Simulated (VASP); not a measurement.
# Bands of CdS along high-symmetry lines, by element

Greenockite (CdS) (space group P6₃mc, No. 186), with a = 4.150 Å and c = 6.737 Å. A TB-mBJ calculation by VASP (a plane-wave cutoff of 350 eV and 6 × 6 × 4 k-points). The size of the dots shows how much of each state lies on each element, as shares of the weight projected on atoms.

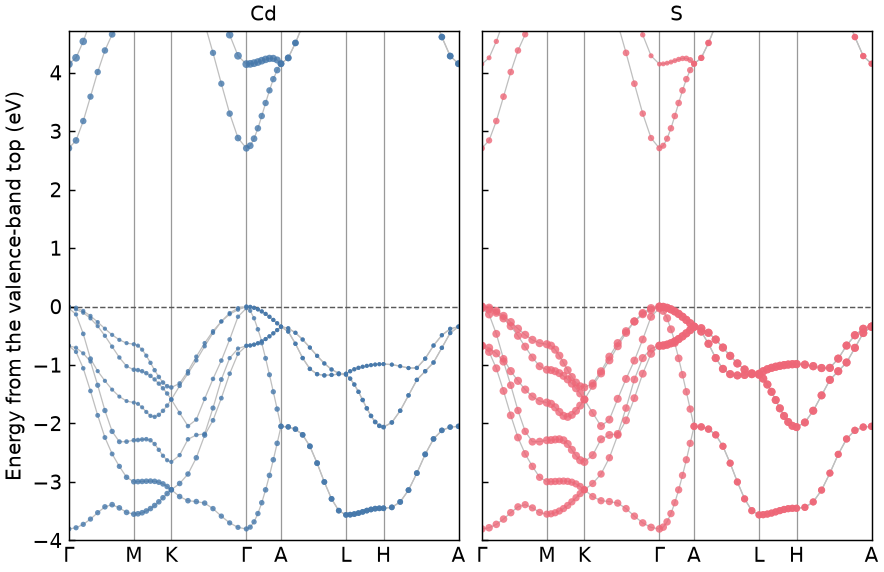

At the valence-band top, at Γ, 79 % of the weight lies on S and 21 % on Cd. At the conduction-band bottom, at Γ, 55 % of the weight lies on Cd and 45 % on S. Both band edges lie at Γ on this path. The smallest gap on the path, 2.71 eV, is a vertical one to within 0.01 eV. The run leaves out spin–orbit coupling, which splits some of these bands by up to a few tenths of an eV.

Run time: 97 s on 4 MPI ranks of AMD EPYC 7R43 (Zen 3), shared host (VASP, SCF and bands, TB-mBJ, CdS, 4 atoms, k-mesh 6×6×4, cutoff 350 eV).
